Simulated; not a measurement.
**AlBH₂ (singlet): correlated methods under varied settings at distance B1–H3 = 2.230 Å**

Aim: run AlBH₂ (singlet) at one geometry under a spread of methods and options, and see what each costs and gives.

Program: an electronic-structure code, Gaussian basis. Level of theory: the settings change from run to run. These are calculated values, not measurements.

12 further runs of the same task are left out: 7 that didn't finish, 5 set aside as unsound or not needed.

### Step 1. The system

The geometry derives from a PBE0/def2-TZVP stationary point (not a proven minimum). One bond is set to the value named and the two fragments are kept rigid.

4 atoms, charge 0, spin multiplicity 1.

Atoms are counted from 1 here; the program's logs count them from 0.

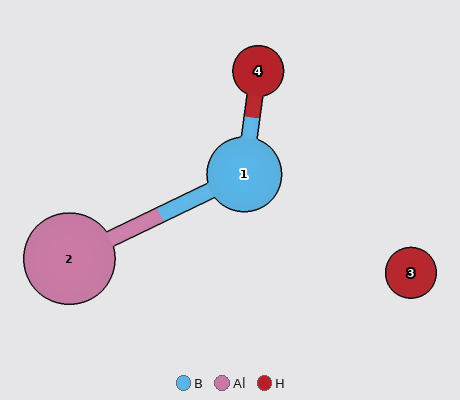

The geometry (boron blue, aluminium pink, hydrogen red); atoms are numbered from 1 in the order of the file.

### Step 2. CCSD on RHF/cc-pVDZ

Input file in.yaml:

```yaml
crystal:
  periodic: [false, false, false]
  atoms:
    - {symbol: B, position_ang: [0.000000, -0.021607, 1.470453]}
    - {symbol: Al, position_ang: [0.000000, -0.021607, -0.769998]}
    - {symbol: H, position_ang: [0.000000, 1.836720, 2.703142]}
    - {symbol: H, position_ang: [0.000000, -1.026587, 2.137089]}
basis:
  gaussian: {orbitals: cc-pVDZ}
magnetization: {spin_polarized: false}
correlation: {method: ccsd, electrons: outside_noble_gas}
output: {forces: true}
```

Command:

```console
> dft run in.yaml --threads 1 --pin off --events-out ev --progress --plain --max-ram 2393MiB
```

Output, cut to the lines that bear on the results:

```text
Functional definition: HF
  name "HF"
  cite "Fock, Z. Phys. 61, 126 (1930) doi:10.1007/BF01340294"
  parent pbe
[...]
402 factors; integrals over basis functions are off by at most 1.5e-3 eV
[...]
mean field -7280.65406534 eV, -267.5591018967 hartree, gradient 2.1e-6 eV, S^2 0.000000; 3 other end points of the search recorded, 0 dependent functions left out; unrestricted orbitals would lower it
determinant -7280.65406534 eV, -267.5591018967 hartree, with singles and doubles -7285.52611814 eV, -267.7381465348 hartree
determinant -7276.70049043 eV, -267.4138106986 hartree, with singles and doubles -7282.59722983 eV, -267.6305118747 hartree
6 core orbitals not correlated: weight in the atoms' cores, before any rotation towards them, 1.000 or more for the frozen orbitals, at most 0.000 for the correlated occupied ones
reference -7280.65406534 eV, -267.5591018967 hartree; 4, 4 occupied and 32, 32 virtual orbitals, 402 factors
second order -3.56031626 eV of doubles, -0.00000000 eV of singles
cycle   1  -4.87217578 eV  change   -1.2e-4 eV  update   1.8e-3
[...]
cycle  10  -4.87278412 eV  change   -1.2e-6 eV  update   1.1e-6
[...]
Total energy: -7285.52684946 eV, -267.7381734100 hartree
Atom 0 at     0.000000    -0.021607     1.470453 Å, force     0.000000     1.814998     0.829730 eV/Å
Atom 1 at     0.000000    -0.021607    -0.769998 Å, force    -0.000000     0.231447    -0.085965 eV/Å
Atom 2 at     0.000000     1.836720     2.703142 Å, force    -0.000000    -2.072887    -1.328398 eV/Å
Atom 3 at     0.000000    -1.026587     2.137089 Å, force    -0.000000     0.026441     0.584633 eV/Å
Dipole moment:     0.000000    -0.264221    -0.261416 e Å
```

Wall time 1 s (1 thread of Arm Neoverse V1, shared host).

From the report: correlation -4.8728 eV; T1 0.032; largest double amplitude 0.11.

### Step 3. CASSCF(4,3)/cc-pVDZ

in.yaml, as its differences from that of step 2:

```diff
@@ -9,4 +9,4 @@
   gaussian: {orbitals: cc-pVDZ}
-magnetization: {spin_polarized: false}
-correlation: {method: ccsd, electrons: outside_noble_gas}
-output: {forces: true}
+hamiltonian: {pseudopotentials: {relativity: scalar}}
+correlation: {active_space: {window: {electrons: 4, orbitals: 3}}}
+scf: {lower_state_search: off}
```

Same command.

Output:

```text
Functional definition: HF
  name "HF"
  cite "Fock, Z. Phys. 61, 126 (1930) doi:10.1007/BF01340294"
  parent pbe
  exchange = exact_x
  correlation = 0
these checks for a lower state are left out or cut short: stability, starts, cluster_reference, orbital_swaps, neighbouring_geometries, increment
402 factors; integrals over basis functions are off by at most 1.5e-3 eV
mean field evaluation 1: about -7290.1553 eV, gradient 1.2e1 eV
mean field evaluation 2: about -7290.1557 eV, gradient 1.2e1 eV
mean field evaluation 4: about -7291.5317 eV, gradient 1.7e0 eV
mean field evaluation 8: about -7291.5787 eV, gradient 1.4e-3 eV
mean field -7291.57871748 eV, -267.9605754580 hartree, gradient 2.1e-6 eV, S^2 0.000000; 0 other end points of the search recorded, 0 dependent functions left out
reference -7291.57871748 eV, -267.9605754580 hartree; 10, 10 occupied and 32, 32 virtual orbitals, 402 factors
state -7292.05227242 eV, -267.9779782808 hartree
Total energy: -7292.05227242 eV, -267.9779782808 hartree
Relativity: scalar
Checks for a lower state left out: stability, starts, cluster_reference, orbital_swaps, neighbouring_geometries, increment
```

Run time: 0.51 s. Hardware: 1 thread of Arm Neoverse V1, shared host.

From the report: 9 determinants; active occupations 2.00, 1.91, 0.09.

### Step 4. BCCD on RHF/STO-3G

Input file in.yaml:

```yaml
crystal:
  periodic: [false, false, false]
  atoms:
    - {symbol: B, position_ang: [0.000000, -0.021607, 1.470453]}
    - {symbol: Al, position_ang: [0.000000, -0.021607, -0.769998]}
    - {symbol: H, position_ang: [0.000000, 1.836720, 2.703142]}
    - {symbol: H, position_ang: [0.000000, -1.026587, 2.137089]}
basis:
  gaussian: {orbitals: STO-3G, fitting: {mean_field: def2-universal-jkfit}}
magnetization: {spin_polarized: false}
correlation: {method: bccd, electrons: all}
scf: {lower_state_search: full}
output: {forces: true}
```

The command is unchanged.

Output, cut to the lines that bear on the results:

```text
Functional definition: HF
  name "HF"
  cite "Fock, Z. Phys. 61, 126 (1930) doi:10.1007/BF01340294"
  parent pbe
[...]
239 factors; integrals over basis functions are off by at most 7.3e-3 eV
[...]
mean field -7189.34186106 eV, -264.2034402830 hartree, gradient 2.5e-6 eV, S^2 0.000000; 1 other end points of the search recorded, 0 dependent functions left out; unrestricted orbitals would lower it
[...]
unrestricted determinant -7190.68340504 eV, -264.2527411150 hartree, S^2 0.7951
reference -7189.34186106 eV, -264.2034402830 hartree; 10, 10 occupied and 6, 6 virtual orbitals, 239 factors
second order -2.66966286 eV of doubles, -0.00000000 eV of singles
cycle   1  -3.47765022 eV  change   -8.1e-1 eV  update   1.3e-1
[...]
cycle  14  -4.19216387 eV  change    4.9e-6 eV  update   2.9e-6
[...]
Total energy: -7193.53402493 eV, -264.3574994638 hartree
Atom 0 at     0.000000    -0.021607     1.470453 Å, force     0.000000     2.307059     0.244735 eV/Å
Atom 1 at     0.000000    -0.021607    -0.769998 Å, force    -0.000000     0.129239     1.200534 eV/Å
Atom 2 at     0.000000     1.836720     2.703142 Å, force    -0.000000    -2.759997    -1.721243 eV/Å
Atom 3 at     0.000000    -1.026587     2.137089 Å, force     0.000000     0.323699     0.275975 eV/Å
Dipole moment:     0.000000    -0.132844    -0.636659 e Å
```

Run time: 0.36 s. Hardware: 1 thread of Arm Neoverse V1, shared host.

From the report: correlation -4.1922 eV; largest double amplitude 0.21.

### Step 5. CCSDT/cc-pVDZ

in.yaml, as its differences from that of step 4:

```diff
@@ -8,6 +8,6 @@
 basis:
-  gaussian: {orbitals: STO-3G, fitting: {mean_field: def2-universal-jkfit}}
+  gaussian: {orbitals: cc-pVDZ}
 magnetization: {spin_polarized: false}
-correlation: {method: bccd, electrons: all}
-scf: {lower_state_search: full}
-output: {forces: true}
+hamiltonian: {xc: {name: B3LYP}}
+correlation: {method: ccsdt, electrons: outside_noble_gas}
+scf: {lower_state_search: light}
```

The command is unchanged.

Output, cut to the lines that bear on the results:

```text
Functional definition: B3LYP
  name "B3LYP"
  cite "Stephens, Devlin, Chabalowski & Frisch, J. Phys. Chem. 98, 11623 (1994) doi:10.1021/j100096a001"
  cite "Becke, Phys. Rev. A 38, 3098 (1988) doi:10.1103/PhysRevA.38.3098"
  cite "Lee, Yang & Parr, Phys. Rev. B 37, 785 (1988) doi:10.1103/PhysRevB.37.785"
  cite "Vosko, Wilk & Nusair, Can. J. Phys. 58, 1200 (1980) doi:10.1139/p80-159"
[...]
769 factors; integrals over basis functions are off by at most 1.7e-7 eV
[...]
mean field -7300.78619980 eV, -268.2989441922 hartree, gradient 3.6e-6 eV, S^2 0.000000; 0 other end points of the search recorded, 0 dependent functions left out; unrestricted orbitals would lower it
6 core orbitals not correlated: weight in the atoms' cores, before any rotation towards them, 1.000 or more for the frozen orbitals, at most 0.000 for the correlated occupied ones
reference -7280.34060175 eV, -267.5475823221 hartree; 4, 4 occupied and 32, 32 virtual orbitals, 769 factors
second order -3.83513050 eV of doubles, -0.19350183 eV of singles
cycle   1  -4.65687784 eV  change   -6.4e-1 eV  update   1.1e-1
[...]
cycle  21  -5.35113022 eV  change   -4.3e-7 eV  update   8.2e-7
Total energy: -7285.69173197 eV, -267.7442327306 hartree
```

It took 2.9 s on 1 thread of Arm Neoverse V1, shared host.

From the report: correlation -5.3511 eV; T1 0.016; largest double amplitude 0.12. The orbitals are Kohn-Sham ones, so correlation energy and T1 don't compare with those on Hartree-Fock orbitals.

### Step 6. MRCISD+Q(2,4)/6-31G

Input file in.yaml:

```yaml
crystal:
  periodic: [false, false, false]
  atoms:
    - {symbol: B, position_ang: [0.000000, -0.021607, 1.470453]}
    - {symbol: Al, position_ang: [0.000000, -0.021607, -0.769998]}
    - {symbol: H, position_ang: [0.000000, 1.836720, 2.703142]}
    - {symbol: H, position_ang: [0.000000, -1.026587, 2.137089]}
basis:
  gaussian: {orbitals: 6-31G}
correlation: {method: fic_mrcisd_q, electrons: outside_noble_gas, active_space: {window: {electrons: 2, orbitals: 4}}}
```

Same command.

Output, cut to the lines that bear on the results:

```text
Functional definition: HF
  name "HF"
  cite "Fock, Z. Phys. 61, 126 (1930) doi:10.1007/BF01340294"
  parent pbe
[...]
328 factors; integrals over basis functions are off by at most 2.6e-4 eV
[...]
mean field -7279.64714469 eV, -267.5220982453 hartree, gradient 2.5e-6 eV, S^2 0.000000; 1 other end points of the search recorded, 0 dependent functions left out; unrestricted orbitals would lower it
reference -7279.64714469 eV, -267.5220982453 hartree; 10, 10 occupied and 16, 16 virtual orbitals, 328 factors
state -7280.86925248 eV, -267.5670098781 hartree
contracted CI cycle   1: correlation 0.00000000 eV, 0.0000000000 hartree, residual 8.87e0 eV
contracted CI cycle   2: correlation -2.14225865 eV, -0.0787265532 hartree, residual 1.81e0 eV
contracted CI cycle   3: correlation -2.26275374 eV, -0.0831546661 hartree, residual 6.51e-1 eV
contracted CI cycle   4: correlation -2.27675834 eV, -0.0836693256 hartree, residual 2.43e-1 eV
[...]
contracted CI cycle   7: correlation -2.67318846 eV, -0.0982378638 hartree, residual 4.53e-2 eV
contracted CI cycle   8: correlation -2.67327240 eV, -0.0982409485 hartree, residual 1.93e-2 eV
contracted CI cycle   9: correlation -2.67328663 eV, -0.0982414716 hartree, residual 7.83e-3 eV
contracted CI cycle  10: correlation -2.67328882 eV, -0.0982415522 hartree, residual 2.88e-3 eV
contracted CI cycle  11: correlation -2.67328914 eV, -0.0982415638 hartree, residual 1.17e-3 eV
state -7280.37401200 eV, -267.5488101263 hartree; corrected -7283.40215720 eV, -267.6600924096 hartree
state -7280.37401200 eV, -267.5488101263 hartree; corrected -7283.40215720 eV, -267.6600924096 hartree
the orbitals are reached from a further start. From the first start the search ends at -7280.86924837 eV, -267.5670097271 hartree
WARN: the results are in doubt because another end's mean lies 0.495 eV lower, and its corrected mean 0.035 eV higher
Total energy: -7283.40215720 eV, -267.6600924096 hartree
In doubt: another end's mean lies 0.495 eV lower, and its corrected mean 0.035 eV higher
```

It took 1.1 s on 1 thread of Arm Neoverse V1, shared host.

From the report: 10 determinants; active occupations 1.89, 0.05, 0.05, 0.01. The program marks this result as in doubt; its last lines say why.

(Part 1 of 2 ends here.)
